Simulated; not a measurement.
TePt

```cif
data_structure
_symmetry_space_group_name_H-M 'P 1'
_symmetry_Int_Tables_number 1
_cell_length_a 3.9631
_cell_length_b 3.9631
_cell_length_c 19.9831
_cell_angle_alpha 90.000
_cell_angle_beta 90.000
_cell_angle_gamma 120.000
_cell_volume 271.81
loop_
_atom_site_label
_atom_site_type_symbol
_atom_site_fract_x
_atom_site_fract_y
_atom_site_fract_z
_atom_site_occupancy
Pt1 Pt 0.00000 0.00000 0.12967 1
Pt2 Pt 0.66667 0.33333 0.46300 1
Pt3 Pt 0.33333 0.66667 0.79633 1
Pt4 Pt 0.66667 0.33333 0.20367 1
Pt5 Pt 0.33333 0.66667 0.53700 1
Pt6 Pt 0.00000 0.00000 0.87033 1
Te1 Te 0.33333 0.66667 0.06867 1
Te2 Te 0.00000 0.00000 0.40200 1
Te3 Te 0.66667 0.33333 0.73533 1
Te4 Te 0.33333 0.66667 0.26467 1
Te5 Te 0.00000 0.00000 0.59800 1
Te6 Te 0.66667 0.33333 0.93133 1
```

Space group R-3m; not relaxed (largest force 0.3 eV/Å); computed pressure about 5 GPa in this cell.

These are results of Kohn-Sham DFT of a periodic cell, PBE, built-in PAW, not measurements.

The density is the valence pseudo-density of a PAW calculation; it isn't the true density close to the nuclei.

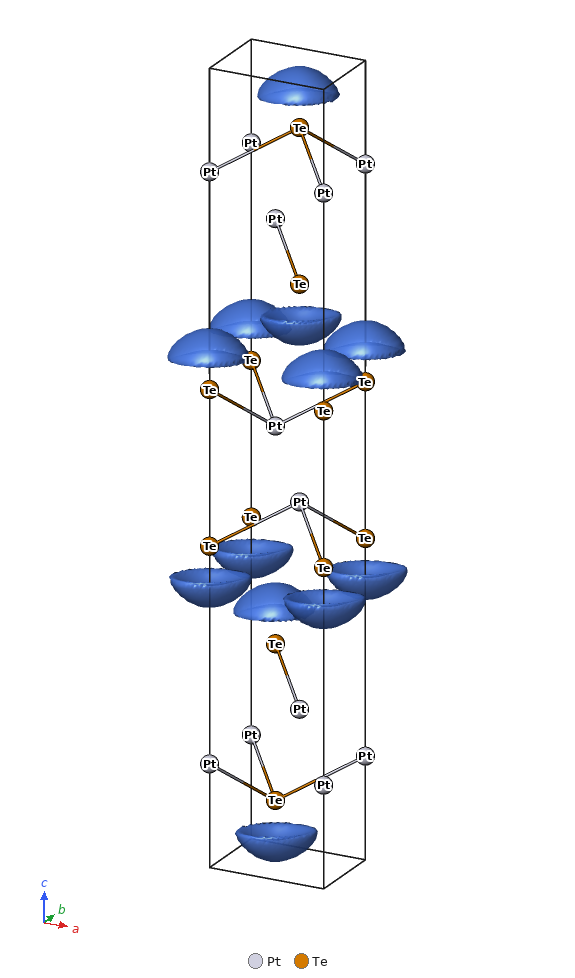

Figure 1. Isosurface of the ELF at 0.6 (blue), seen slightly off an axis. Only the valence region is drawn (cores and ρ < 0.01 e/Å³ removed). Sticks mark near contacts.

> Where are the electrons localised?

The ELF exceeds this value in six regions wrapped around Te (the valence shell of each), counted in one cell of 12 atoms. Regions shared between cells count once. Profiles from the grid: Te–Pt (2.59 Å): the ELF is about 0.50 at the midpoint.

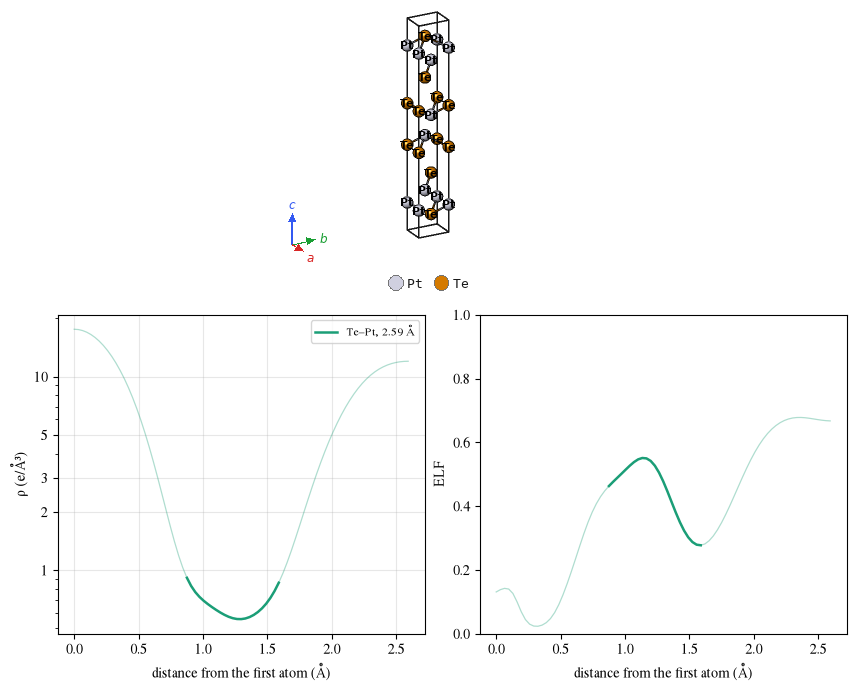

Figure 2. Valence pseudo-density and electron localisation function along straight lines between neighbouring atoms. Thin, pale parts lie inside the atomic spheres. The structure is drawn too.

> What can be read from the curves?

Te–Pt (2.59 Å): ρ at the midpoint is about 0.56 e/Å³; the ELF is about 0.50 at the midpoint.

The PBE single point behind this (4 atoms in its input) needed 6.6 s of wall time on 2 threads of Intel Xeon Platinum 8488C (Sapphire Rapids), with a peak memory of 0.54 GiB. Launch command: `dft run input.yaml --threads 2 --pin off --max-ram 5632MiB --backend cpu --events-out ev --progress --plain --runs-dir out`. The host was shared, and the program was a development build.
